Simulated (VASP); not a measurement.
# BN: single-point calculation (part 1 of 2)

System: BN (slab, 8 atoms in the cell).
Method: Kohn-Sham DFT of a periodic cell, PBE, VASP PAW PBE potentials, recommended, no spin polarisation (VASP 6.6.1).

The structure derives from an entry of the Crystallography Open Database.

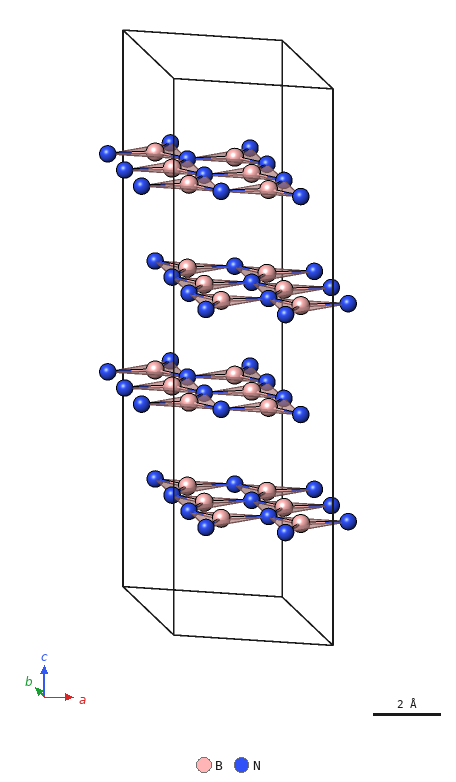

The structure (polyhedral view of the 2 × 3 repeat of the cell, with the vacuum cut short, seen slightly off an axis; polyhedra are completed across the faces of the cell).

**INCAR**
```
SYSTEM = BN
PREC = Accurate ; ENCUT = 700
EDIFF = 1E-7 ; ISMEAR = 0
SIGMA = 0.05 ; LREAL = .FALSE.
LASPH = .TRUE. ; NELM = 100
ALGO = Normal ; ISIF = 2
LWAVE = .FALSE. ; LCHARG = .FALSE.
LDIPOL = .TRUE. ; IDIPOL = 3
DIPOL = 0.5 0.5 0.500 ; GGA = PE
LVHAR = .TRUE. ; LVACPOTAV = .TRUE.
```

**KPOINTS**
```
regular mesh
0
G
  24 24 1
  0 0 0
```

**POSCAR**
```
BN                                      
1.0
    2.5078278373     -0.0000000000     -0.0000000000
   -1.2539139186      2.1718426157     -0.0000000000
    0.0000000000      0.0000000000     27.7402165691
  B               N             
     4     4
Direct
     0.6666666667000030    0.3333333333999988    0.3202959566733614
     0.3333333332999970    0.6666666666000012    0.4401156667729118
     0.6666666667000030    0.3333333333999988    0.5598843332270883
     0.3333333332999970    0.6666666666000012    0.6797040433266385
     0.3333333332999970    0.6666666666000012    0.3202351311481220
     0.6666666667000030    0.3333333333999988    0.4401117933634616
     0.3333333332999970    0.6666666666000012    0.5598882066365385
     0.6666666667000030    0.3333333333999988    0.6797648688518778
```

Run on 1 thread of Intel Xeon (Granite Rapids), 192 GiB of memory available, shared host.

Command:
```bash
cat potpaw_PBE.64/B/POTCAR potpaw_PBE.64/N/POTCAR > POTCAR
mpirun -np 1 vasp_std > vasp.out
```

**OSZICAR**
```
N       E                     dE             d eps       ncg     rms          rms(c)
DAV:   1     0.288520344199E+03    0.28852E+03   -0.16597E+04  2570   0.161E+03
DAV:   2    -0.445609949127E+02   -0.33308E+03   -0.31645E+03  3823   0.340E+02
DAV:   3    -0.766624708248E+02   -0.32101E+02   -0.31835E+02  3092   0.119E+02
DAV:   4    -0.775711097745E+02   -0.90864E+00   -0.90709E+00  3063   0.226E+01
DAV:   5    -0.775986809774E+02   -0.27571E-01   -0.27561E-01  3196   0.371E+00    0.158E+01
DAV:   6    -0.711687022275E+02    0.64300E+01   -0.18168E+01  2992   0.300E+01    0.710E+00
DAV:   7    -0.705931173956E+02    0.57558E+00   -0.10978E+00  3234   0.805E+00    0.441E+00
DAV:   8    -0.703814989612E+02    0.21162E+00   -0.78107E-01  3118   0.532E+00    0.795E-01
DAV:   9    -0.703684135045E+02    0.13085E-01   -0.43607E-02  3083   0.155E+00    0.258E-01
DAV:  10    -0.703651457373E+02    0.32678E-02   -0.49737E-03  3166   0.436E-01    0.934E-02
DAV:  11    -0.703637033798E+02    0.14424E-02   -0.17154E-03  3163   0.316E-01    0.625E-02
DAV:  12    -0.703637078530E+02   -0.44733E-05   -0.76414E-04  3117   0.180E-01    0.249E-02
DAV:  13    -0.703641436436E+02   -0.43579E-03   -0.24625E-04  3013   0.946E-02    0.218E-02
DAV:  14    -0.703644058034E+02   -0.26216E-03   -0.61414E-05  2984   0.420E-02    0.965E-03
DAV:  15    -0.703646592597E+02   -0.25346E-03   -0.17924E-05  2977   0.262E-02    0.522E-03
DAV:  16    -0.703648040771E+02   -0.14482E-03   -0.11028E-05  2918   0.215E-02    0.253E-03
DAV:  17    -0.703648861713E+02   -0.82094E-04   -0.98550E-06  2984   0.218E-02    0.160E-03
DAV:  18    -0.703649062032E+02   -0.20032E-04   -0.19483E-06  3099   0.990E-03    0.118E-03
DAV:  19    -0.703649204767E+02   -0.14273E-04   -0.44953E-07  2562   0.392E-03    0.731E-04
DAV:  20    -0.703649280081E+02   -0.75314E-05   -0.14206E-07  2391   0.229E-03    0.611E-04
DAV:  21    -0.703649319120E+02   -0.39039E-05   -0.45689E-08  1977   0.143E-03    0.238E-04
DAV:  22    -0.703649328179E+02   -0.90591E-06   -0.10473E-08  1976   0.101E-03    0.840E-05
DAV:  23    -0.703649330264E+02   -0.20844E-06   -0.33484E-09  1946   0.548E-04    0.403E-05
DAV:  24    -0.703649330671E+02   -0.40703E-07   -0.11450E-09  2031   0.323E-04
   1 F= -.70364933E+02 E0= -.70364933E+02  d E =-.849082E-19
```

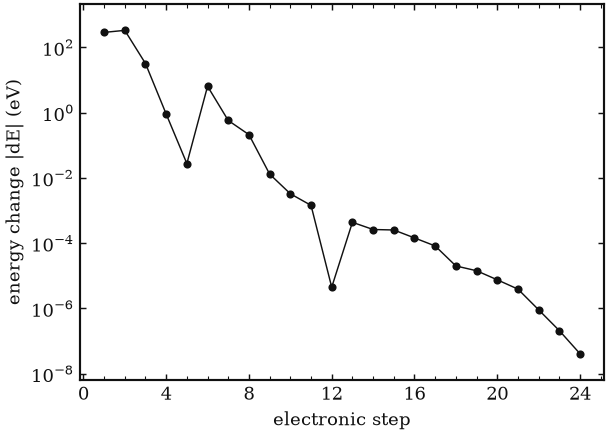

Convergence of the self-consistent field: energy change |dE| against the electronic step. It takes 24 electronic steps. The density is held fixed in the first few steps, and dE rises again when its update begins.

**Parts of OUTCAR**
```
SYSTEM = BN
   PREC = Accurate
   ENCUT = 700
   EDIFF = 1E-7
   ISMEAR = 0
   LREAL = .FALSE.
   LASPH = .TRUE.
   NELM = 100
   ISIF = 2
   GGA = PE

 ion  position               nearest neighbor table
   1  0.667  0.333  0.320-   5 1.45   5 1.45   5 1.45
   2  0.333  0.667  0.440-   6 1.45   6 1.45   6 1.45
   3  0.667  0.333  0.560-   7 1.45   7 1.45   7 1.45
   4  0.333  0.667  0.680-   8 1.45   8 1.45   8 1.45
   5  0.333  0.667  0.320-   1 1.45   1 1.45   1 1.45
   6  0.667  0.333  0.440-   2 1.45   2 1.45   2 1.45
   7  0.333  0.667  0.560-   3 1.45   3 1.45   3 1.45
   8  0.667  0.333  0.680-   4 1.45   4 1.45   4 1.45

  LATTYP: Found a hexagonal cell.
 ALAT       =     2.5078278373
 C/A-ratio  =    11.0614517299

  Lattice vectors:

 A1 = (   2.5078278373,   0.0000000000,   0.0000000000)
 A2 = (  -1.2539139186,   2.1718426157,   0.0000000000)
 A3 = (   0.0000000000,   0.0000000000,  27.7402165691)

Analysis of symmetry for initial positions (statically):
=====================================================================
 Subroutine PRICEL returns:
 Original cell was already a primitive cell.

 Routine SETGRP: Setting up the symmetry group for a
 hexagonal supercell.

 Subroutine GETGRP returns: Found 12 space group operations
 (whereof 12 operations were pure point group operations)
 out of a pool of 24 trial point group operations.

The static configuration has the point symmetry D_3d.

Analysis of symmetry for dynamics (positions and initial velocities):
=====================================================================
 Subroutine PRICEL returns:
 Original cell was already a primitive cell.

 Routine SETGRP: Setting up the symmetry group for a
 hexagonal supercell.

 Subroutine GETGRP returns: Found 12 space group operations
 (whereof 12 operations were pure point group operations)
 out of a pool of 24 trial point group operations.

The dynamic configuration has the point symmetry D_3d.

 Subroutine INISYM returns: Found 12 space group operations
 (whereof 12 operations are pure point group operations),
 and found     1 'primitive' translations

----------------------------------------------------------------------------------------

                                     Primitive cell

  volume of cell :     151.0901

  direct lattice vectors                    reciprocal lattice vectors
     2.507827837  0.000000000  0.000000000     0.398751455  0.230219260  0.000000000
    -1.253913919  2.171842616  0.000000000     0.000000000  0.460438520  0.000000000
     0.000000000  0.000000000 27.740216569     0.000000000  0.000000000  0.036048745

  length of vectors
     2.507827837  2.507827838 27.740216569     0.460438520  0.460438520  0.036048745

  position of ions in fractional coordinates (direct lattice)
     0.666666667  0.333333333  0.320295957
     0.333333333  0.666666667  0.440115667
     0.666666667  0.333333333  0.559884333
     0.333333333  0.666666667  0.679704043
     0.333333333  0.666666667  0.320235131
     0.666666667  0.333333333  0.440111793
     0.333333333  0.666666667  0.559888207
     0.666666667  0.333333333  0.679764869

  ion indices of the primitive-cell ions
   primitive index   ion index
                 1           1
                 2           2
                 3           3
                 4           4
                 5           5
                 6           6
                 7           7
                 8           8

----------------------------------------------------------------------------------------

 KPOINTS: regular mesh

Automatic generation of k-mesh.
 Grid dimensions read from file:
 generate k-points for:   24   24    1

 Generating k-lattice:

  Cartesian coordinates                     Fractional coordinates (reciprocal lattice)
     0.016614644  0.009592469  0.000000000     0.041666667  0.000000000  0.000000000
     0.000000000  0.019184938  0.000000000     0.000000000  0.041666667  0.000000000
     0.000000000  0.000000000  0.036048745     0.000000000  0.000000000  1.000000000

  Length of vectors
     0.019184938  0.019184938  0.036048745

  Shift w.r.t. Gamma in fractional coordinates (k-lattice)
     0.000000000  0.000000000  0.000000000

 Subroutine IBZKPT returns following result:
 ===========================================

 Found     61 irreducible k-points:

 Following reciprocal coordinates:
            Coordinates               Weight
  0.000000  0.000000  0.000000      1.000000
  0.041667 -0.000000  0.000000      6.000000
  0.083333  0.000000  0.000000      6.000000
  0.125000  0.000000  0.000000      6.000000
  0.166667  0.000000  0.000000      6.000000
  0.208333  0.000000  0.000000      6.000000
  0.250000  0.000000  0.000000      6.000000
  0.291667  0.000000  0.000000      6.000000
  0.333333  0.000000  0.000000      6.000000
  0.375000  0.000000  0.000000      6.000000
  0.416667  0.000000  0.000000      6.000000
  0.458333  0.000000  0.000000      6.000000
  0.500000  0.000000  0.000000      3.000000
  0.041667  0.041667  0.000000      6.000000
  0.083333  0.041667  0.000000     12.000000
  0.125000  0.041667  0.000000     12.000000
  0.166667  0.041667  0.000000     12.000000
  0.208333  0.041667  0.000000     12.000000
  0.250000  0.041667  0.000000     12.000000
  0.291667  0.041667  0.000000     12.000000
  0.333333  0.041667  0.000000     12.000000
  0.375000  0.041667  0.000000     12.000000
  0.416667  0.041667  0.000000     12.000000
  0.458333  0.041667  0.000000     12.000000
 [... further k-points ...]
```

The PBE single point behind this (8 atoms in its input) took 4.3 min of wall time on one MPI rank of Intel Xeon 6975P-C (Granite Rapids). The machine was shared, so the time is rough.
